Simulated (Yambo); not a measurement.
# GaP: absorption with the interaction of electron and hole

GaP, hexagonal, space group P6₃mc (No. 186), with a = 3.842 Å and c = 6.333 Å. Yambo solved the Bethe–Salpeter equation on LDA bands, whose empty ones were raised by 1.03 eV, with 4 filled and 4 empty bands. The dashed curve leaves the interaction of electron and hole out. All lines were widened by a Gaussian of 0.39 eV.

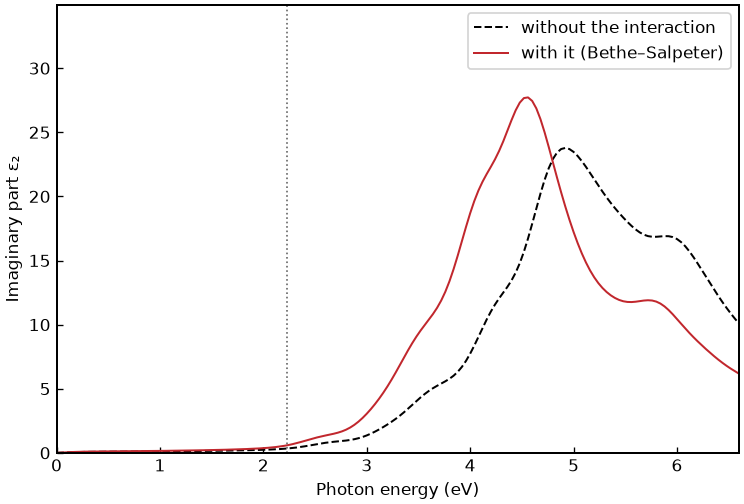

The dotted line marks the smallest vertical gap on the mesh, 2.22 eV. The interaction adds strength to the first part of the spectrum. The tallest peak lies at 4.6 eV with the interaction and at 4.9 eV without.

On a mesh of 12 × 12 × 8 k-points a binding energy isn't settled, but the trend is clear. All energies rest on the gap that was put in, which can be off by over 1 eV. Only the bands nearest the gap take part, so both curves lack strength, most of all at high energy.

Values given without a source come from calculations.

Cost of the run (Yambo, BSE, from stored screening, LDA, GaP, 4 atoms, k-mesh 12×12×8, cutoff 104 Ry, 4 empty bands): 11 min of wall time on 4 MPI ranks of Arm Neoverse V1, shared host. The earlier runs whose files it reads are not counted.
